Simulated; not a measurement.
# C (Fd-3m):O_i (void), thermodynamic levels from a 128-atom cell

Aim: at which Fermi levels does O_i (void) in C (Fd-3m) change its charge? The model is a cell of 128 host atoms with 1 O put in.

Method: place-levels on PBEsol runs: charge-transition levels and formation energies with image-charge correction and potential alignment at the atomic sites; PAW set soft_1.

Experimental background.

For C, diamond (bulk crystal), “Fermi level pinning by defects can explain the large reported carbon 1s binding energy variations in diamond” (2019, arxiv:1902.02958) quotes earlier work: band gap (band gap, experimental literature value) 5.5 eV [literature value quoted in passing in the introduction; temperature not stated].

### Step 1. Set-up

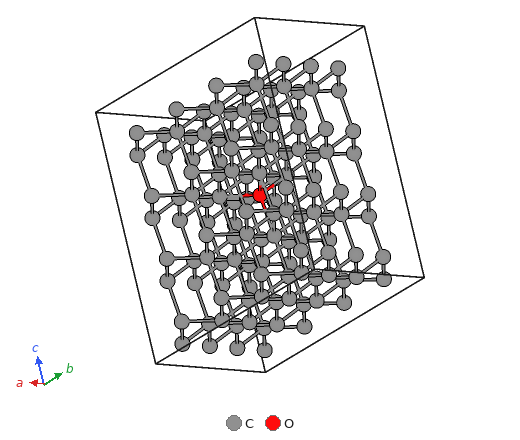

The cell as given, slightly off an axis (carbon grey, oxygen red).

The cell holds 129 atoms: 128 C and 1 O. Its edges and angles: a = 10.052 Å, b = 10.052 Å, c = 10.052 Å, α = 60.0°, β = 60.0°, γ = 60.0°. It derives from C (space group Fd-3m). Nearest the centre at fractional (0.188, 0.688, 0.688): O129 at 0.00 Å, C61 at 1.54 Å, C55 at 1.54 Å, C31 at 1.54 Å, C63 at 1.54 Å, C54 at 1.78 Å, C56 at 1.78 Å, C62 at 1.78 Å.

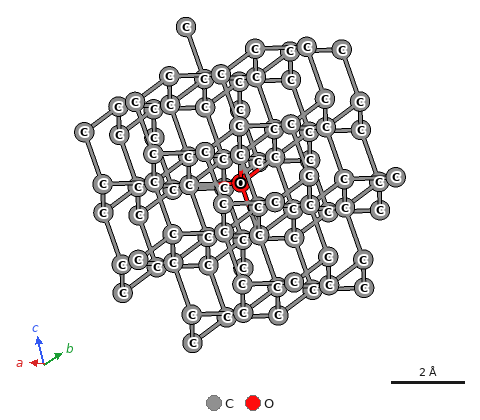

The atoms within 5 Å of the centre.

Known beforehand: the electronic dielectric constant, 5.87, and the static one, 5.87, from a response run on this crystal (DFPT, PBEsol) at that run's own cell.

The cell's shortest repeat is 10.1 Å.

### Step 2. Charge states

Levels follow from differences of total energies between charge states, each relaxed by itself.

Each atom starts 0.05 Å or so off its site in a random direction: a symmetric start keeps its symmetry, and would miss off-centre moves and Jahn–Teller distortions. Forces are taken at one point at (¼, ¼, ¼). The cell holds 2 electrons more than the neutral one, with a uniform background that keeps it neutral on the whole.

The sampling was tested on the host first: at the k-points planned (1x1x1 shifted 0.25 0.25 0.25) its energy lies 0.034 eV an atom from the dense-mesh value, so the final energies take a denser sampling.

One of the inputs; charge, spin and start change from state to state.

File qm2.relax/input.yaml:

```yaml
crystal:
  lattice:
    - [0.0, 1.77688093, 1.77688093]
    - [1.77688093, 0.0, 1.77688093]
    - [1.77688093, 1.77688093, 0.0]
  atoms:
    - { symbol: C, position: [0.0, 0.0, 0.0] }
    - { symbol: C, position: [0.25, 0.25, 0.25] }
  supercell: [4, 4, 4]
  defects: [{ interstitial: { symbol: O, position: [0.1875, 0.6875, 0.6875] } }]
total_charge: -2
basis:
  ecutwfc: 420
  xc_grid: 2
hamiltonian:
  xc: pbesol
  pseudopotentials: { kind: paw, paw: { folder: soft_1 }, xc_functional: pbe }
kpoints:
  mp_grid: { grid: [1, 1, 1], shift: [0.25, 0.25, 0.25] }
scf:
  occupations: { method: fixed }
  max_iter: 100
output:
  forces: true
  charged_corrections: { epsilon: 5.87, static_epsilon: 5.87 }
relax:
  f_tol: 0.02
  max_steps: 80
  random_displacement: { amplitude: 0.05, seed: 351 }
checkpoint:
  write: "../qm2.relax.run"
  compress: false
  write_wavefunctions: true
  write_every: 100000
```

On the command line:

```console
dft run input.yaml --threads 4 --pin off --max-ram 7536MiB --backend cpu --events-out ev --progress --plain --runs-dir out
```

The relaxed structure is kept and the sampling changed to a 2×2×2 shifted mesh.

The run of this state that the levels use, under PBEsol:

File qm2.point/input.yaml:

```yaml
crystal:
  checkpoint: "../qm2.relax.run"
  host: checkpoint
total_charge: -2
basis:
  ecutwfc: 420
  xc_grid: 2
hamiltonian:
  xc: pbesol
  pseudopotentials: { kind: paw, paw: { folder: soft_1 }, xc_functional: pbe }
kpoints:
  mp_grid: { grid: [2, 2, 2], shift: [0.5, 0.5, 0.5] }
scf:
  occupations: { method: fermi_dirac, width: 0.01 }
  max_iter: 100
output:
  forces: true
  eigenvalues: true
  charged_corrections:
    epsilon: 5.87
    static_epsilon: 5.87
    defect_position: [0.1875, 0.6875, 0.6875]
  eigenstates: { localisation: true }
  populations: true
  band_densities: [{ bands: [v1, v1] }, { bands: [c1, c1] }]
  write_density: true
  write_potential: true
  volumetric_format: npy
checkpoint:
  read: "../qm2.relax.run"
  write: "../qm2.point.run"
  compress: false
  write_wavefunctions: false
  write_every: 100000
```

Relaxations under PBEsol at one point at (¼, ¼, ¼); times on 4 threads of Arm Neoverse V1, shared host:

```csv
charge,moment (μB),occupations,outcome,steps,largest displacement against the far atoms (Å),time
−2,0,fixed,converged,18,1.28,4.2 min
−1,1,fixed,converged,16,1.09,7.8 min
0,0,fixed,converged,25,1.10,6.1 min
−2,2,fixed,converged,20,1.10,10 min
```

Single points under PBEsol at a 2×2×2 shifted mesh; times on 4 threads of Arm Neoverse V1, shared host:

```csv
charge,moment (μB),occupations,outcome,time
−2,0,fermi-dirac,converged,2 min
−1,1,fermi-dirac,converged,4.4 min
0,0,fermi-dirac,converged,2.1 min
−2,2,fermi-dirac,converged,4.1 min
```

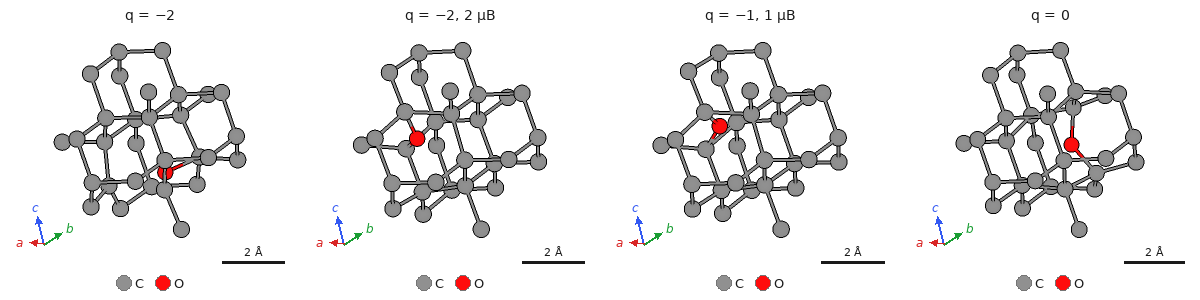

The structures near the centre after relaxation with PBEsol, by charge.

Distances (Å) from O129 to the nearest atoms after relaxation with PBEsol:

```csv
charge,moment (μB),1.,2.,3.,4.,5.,6.
−2,0,C 1.28,C 1.32,C 1.90,C 2.03,C 2.03,C 2.22
−2,2,C 1.28,C 1.28,C 1.87,C 1.87,C 2.11,C 2.11
−1,1,C 1.28,C 1.28,C 1.87,C 1.87,C 2.11,C 2.11
0,0,C 1.27,C 1.27,C 1.87,C 1.87,C 2.11,C 2.11
```

### Step 3. place-levels, PBEsol

A charged cell interacts with its images and the background, and its potential has another zero than the host's. place-levels removes the first by a point-charge model, screened by the static dielectric constant since the ions have relaxed around the charge, and the second by comparing potentials at atoms far from the defect.

The host is a run of the defect-free crystal in the same cutoffs, grids and k-points, so that basis and sampling errors cancel in part in the differences. The host is run in a cell of 2 atoms on a matching mesh. Its band edges are searched through the zone by a band path, so the gap is smaller than, or equal to, that on the mesh. Chemical potentials are energies per atom of O (O2 molecule), run with the same functional and cutoff.

File levels.point.yaml:

```yaml
host:
  run: host.point.run
states: [qm2.point.run, qm1_M1.point.run, q0.point.run, qm2_M2.point.run]
geometry_from:
  qm2.point.run: qm2.relax.run
  qm1_M1.point.run: qm1_M1.relax.run
  q0.point.run: q0.relax.run
  qm2_M2.point.run: qm2_M2.relax.run
  host.point.run: host.relax.run
chemical_potentials:
  O:
    energy: -558.291301
    dataset: <sha256 of the dataset>
epsilon: 5.87
static_epsilon: 5.87
vertical:
  - { from: qm2.point.run, to: qm2.point_neutral.run }
  - { from: qm1_M1.point.run, to: qm1_M1.point_neutral.run }
  - { from: qm2_M2.point.run, to: qm2_M2.point_neutral.run }
```

On the command line:

```console
dft place-levels levels.point.yaml -- --threads 4 --pin off --max-ram 7536MiB
```

Numbers of over 12 decimals in the logs are rounded to 6 here.

The program printed:

```text
[... repeated set-up lines and file paths are left out, and long positions are rounded to six places ...]
(0/-1) 4.065 eV above the valence edge (+4.527 eV without the band-filling correction), in the conduction band
(-1/-2) 4.080 eV above the valence edge (+5.166 eV without the band-filling correction), in the conduction band
formation energy of charge 0: +7.222 eV with the Fermi level at the valence edge
formation energy of charge -1: +11.287 eV with the Fermi level at the valence edge
formation energy of charge -2: +15.367 eV with the Fermi level at the valence edge
vertical -2 to 0: no energy, since no alignment is typed
  the change from vertical[0].from (qm2.point.run) to vertical[0].to (qm2.point_neutral.run): by its potential at epsilon 5.87 it stands at 0.315 0.623 0.532, with an rms radius of about 2.7 Å (1.2 2.0 1.3 Å across the planes of the cell's vectors); [...]
vertical -1 to 0: no energy, since no alignment is typed
  the change from vertical[1].from (qm1_M1.point.run) to vertical[1].to (qm1_M1.point_neutral.run): by its potential at epsilon 5.87 it stands at 0.299 0.514 0.781, with an rms radius of about 4.6 Å (2.7 2.7 2.7 Å across the planes of the cell's vectors); [...]
vertical -2 to 0: no energy, since no alignment is typed
  the change from vertical[2].from (qm2_M2.point.run) to vertical[2].to (qm2_M2.point_neutral.run): by its potential at epsilon 5.87 it stands at 0.280 0.510 0.802, with an rms radius of about 5.3 Å (3.0 3.1 3.1 Å across the planes of the cell's vectors); [...]
  edges by pbesol, gap 4.020 eV; the host is sampled to repeats of 20.10 Å
  the defect's cells are sampled to repeats of 20.10 Å, like sampling
  charge 0: +0.000 eV for its dipole among its images, +0.000 omitted
  charge -1: -32106.6102 eV with its correction of +0.164 eV, at epsilon 5.87, aligned at sites: +0.2315 eV, mean over 46 atomic sites at or beyond 5.03 Å from the defect at [0.1875, 0.6875, 0.6875], with +0.000000 for the charge's moments and without [...]
  charge -2: -32087.9102 eV with its correction of +0.826 eV, at epsilon 5.87, aligned at sites: +0.3784 eV, mean over 46 atomic sites at or beyond 5.03 Å from the defect at [0.1875, 0.6875, 0.6875], with +0.000001 for the charge's moments and without [...]
  charge -2: states[0] (qm2.point.run) stands 0.596 eV higher, with a moment of 0.00 μB against 2.00
  of states[1] (qm1_M1.point.run): it parts from the run at its places by a charge that spreads by about 2.7 Å along one vector (1.4 Å or more is wide), by its potential at epsilon 5.87, taken for that of held ions (one typed too small widens it), where the [...]
  of states[3] (qm2_M2.point.run): it parts from the run at its places by a charge that spreads by about 3.1 Å along one vector (1.4 Å or more is wide), by its potential at epsilon 5.87, taken for that of held ions (one typed too small widens it), where the [...]
  of states[0] (qm2.point.run): it parts from the run at its places by a charge that spreads by about 2 Å along one vector (1.4 Å or more is wide), by its potential at epsilon 5.87, taken for that of held ions (one typed too small widens it), where the cell [...]
  of vertical[0].from (qm2.point.run): it parts from the run at its places by a charge that spreads by about 2 Å along one vector (1.4 Å or more is wide), by its potential at epsilon 5.87, taken for that of held ions (one typed too small widens it), where the [...]
  of vertical[1].from (qm1_M1.point.run): it parts from the run at its places by a charge that spreads by about 2.7 Å along one vector (1.4 Å or more is wide), by its potential at epsilon 5.87, taken for that of held ions (one typed too small widens it), [...]
  of vertical[2].from (qm2_M2.point.run): its moments are held at its close (magnetization.spin_locking), by a field of 0.097 eV a Bohr magneton, and its energy and levels are of the state that this holds: a run that lets them go can end lower; [...]
```

Run time: 0.69 s. Hardware: 4 threads of Arm Neoverse V1, shared host.

Levels between the charges placed, in eV above the valence top:

```csv
,gap (eV),(0/−1),(−1/−2)
PBEsol,4.02,4.07,4.08
```

Corrections by state:

```csv
charge,moment (μB),image terms and alignment (eV),band filling (eV),ε used,"over the lowest of its charge, as the program ranks them, band filling apart (eV)"
0,0.0,0.000,-,-,0.000
−1,1.0,0.164,-0.462,5.87,0.000
−2,2.0,0.826,-1.549,5.87,0.000
−2,0.0,1.324,-,5.87,0.596
```

The charged structures listed were also run neutral, and place-levels reads from each pair, by the potential or the spins, how wide the charge is by which they differ; that can be the carrier of either run.

```csv
charge,rms radius (Å),spread where it is widest against the cell (Å),wide from (Å),reading
−1,4.6,2.68,1.42,wide
−2,5.3,3.10,1.42,wide
```

The neutral runs of these pairs need not share the spin of the lowest neutral state, and very wide values only mean spread over the cell.

From the program's caveats on the states, each cut to its opening words:

- charge −1 (1 μB): it parts from the run at its places by a charge that spreads by about 2.7 Å along one vector (1.4 Å or more is wide), by its potential at epsilon 5.87, taken [...]
- charge −1 (1 μB): a band-filling correction moves a carrier to the host's band edge, which changes its energy by -0.462 eV
- charge −2 (2 μB): it parts from the run at its places by a charge that spreads by about 3.1 Å along one vector (1.4 Å or more is wide), by its potential at epsilon 5.87, taken [...]
- charge −2 (2 μB): a band-filling correction moves a carrier to the host's band edge, which changes its energy by -1.549 eV
- charge −2 (2 μB): its moments are held at its close (magnetization.spin_locking), by a field of 0.097 eV a Bohr magneton, and its energy and levels are of the state that this [...]
- charge −2: it parts from the run at its places by a charge that spreads by about 2 Å along one vector (1.4 Å or more is wide), by its potential at epsilon 5.87, taken for [...]
- charge −2: the far atoms show a dipole or second moment of the defect's charge, for which the correction takes or leaves out 0.231 eV: further moments aren't read, and [...]

Formation energies (eV), elemental references (Δμ(O) = 0.00 eV):

```csv
charge,Fermi level at the valence top,at the conduction bottom
0,7.22,7.22
−1,11.29,7.27
−2,15.37,7.33
```

Charge transition levels, in eV, zero at the valence-band top of the host:

```csv
,conduction bottom,valence top
O_i (void),4.02,0.00
```

```csv
,level,energy (eV)
O_i (void),(0/−1),4.07
O_i (void),(−1/−2),4.08
```

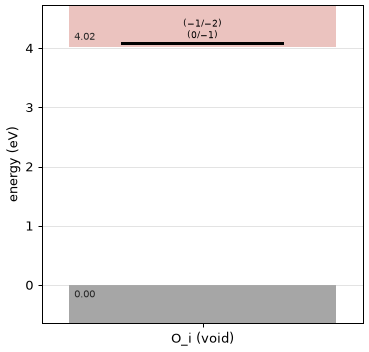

Charge transition levels. Shaded: valence and conduction bands.

### Step 4. The same at the relaxations' own k-points

The relaxations' own energies give the levels at their sampling, for comparison.

File levels.relax_mesh.yaml:

```yaml
host:
  run: host.relax.run
states: [qm2.relax.run, qm1_M1.relax.run, q0.relax.run, qm2_M2.relax.run]
chemical_potentials:
  O:
    energy: -558.291301
    dataset: <sha256 of the dataset>
```

On the command line:

```console
dft place-levels levels.relax_mesh.yaml -- --threads 4 --pin off --max-ram 7536MiB
```

The program printed:

```text
[...]
formation energy of charge 0: +6.817 eV with the Fermi level at the valence edge
formation energy of charge -1: +11.147 eV with the Fermi level at the valence edge
formation energy of charge -2: +15.847 eV with the Fermi level at the valence edge
  edges by pbesol, gap 4.011 eV; the host is sampled to repeats of 10.05 Å
[... the lines on each state left out ...]
```

Elapsed: 0.22 s, on 4 threads.

Levels between neighbouring charges, in eV above the valence top:

```csv
,gap (eV),(0/−1),(−1/−2)
"one point at (¼, ¼, ¼)",4.01,4.33,4.70
a 2×2×2 shifted mesh,4.02,4.07,4.08
```

Going from one point at (¼, ¼, ¼) to a 2×2×2 shifted mesh moves formation energies against the elements by up to 0.48 eV; band-filling terms, which differ between samplings, are in these energies.

### Step 5. Results

| Quantity | Value |
| --- | --- |
| gap of the host | 4.02 eV (PBEsol) |
| level (0/minus 1) | 4.07 eV above the valence top, past the conduction bottom (4.53 eV above the valence top without the band-filling term) |
| level (minus 1/minus 2) | 4.08 eV above the valence top, past the conduction bottom (5.17 eV above the valence top without the band-filling term) |
| lowest of the charges placed, just above the valence top (0.02 eV) | 0 |
| lowest of the charges placed, just below the conduction bottom (0.02 eV) | 0 |
| lowest formation energy at mid-gap of the charges run, elemental references | 7.22 eV |

Of the charges placed (−2, −1 and 0), 0 is the lowest from 0.02 eV above the valence top to 0.02 eV below the conduction bottom, a gap of 4.02 eV. Charges above 0 were not placed, so these runs say nothing of levels that involve them. States placed: 0 at 0 μB; −1 at 1 μB; −2 at 2 μB and 0 μB. Other spin states or structures, where not listed, weren't placed. The program finds carriers beyond a band edge of the host and adds a band-filling term at charge −2 (-1.55 eV) and −1 (-0.46 eV); steps to such a charge show no bound level, and a defect level inside a band would be read the same way. At charge −2, −1 and 0 the atom put in ends up to 1.3 Å from its starting place, so the name tells the start alone and the levels can join different sites. O is taken at its element; compounds, which aren't counted here, bound the chemical potentials and would shift these formation energies. Going from one point at (¼, ¼, ¼) to a 2×2×2 shifted mesh moves formation energies against the elements by up to 0.48 eV; band-filling terms, which differ between samplings, are in these energies. Keep in mind: PBEsol makes the gap too small and tends to spread out bound carriers; where a gas molecule sets a chemical potential or the host's formation energy, its binding is uncorrected; force components of up to 0.54 eV/Å remain in a run at the final settings.

Computed beside measured:

| quantity | measured | PBEsol |
| --- | --- | --- |
| band gap (least gap of the host) (eV) | 5.5 | 4.02 (-1.48 eV) |

Measured values from arxiv:1902.02958 (2019).

Verdict: The band gap is off by -1.48 eV: a clear miss. Local and semilocal functionals usually give gaps below the measured ones. Zero-point and thermal motion shift the measured gap.

[Logs are printed without paths, hosts, clocks, repeated set-up lines and the standing remarks that a program may print on its own settings, such as how far it seeks lower states.]

[Hosts, paths, dates, database ids (printed as entryN), source tags and the programs' standing remarks are cut or masked in the printed files.]

[Where a table of states has a column of steps, it counts the stored structures, which are thinned; the runs took as many ionic steps or more.]

[A defect's name tells the site on which it was built; relaxed atoms can leave that site.]

[For some hosts the program warned that the k-mesh of the response run may be too coarse for force constants and the static dielectric constant; such warnings are not shown here.]
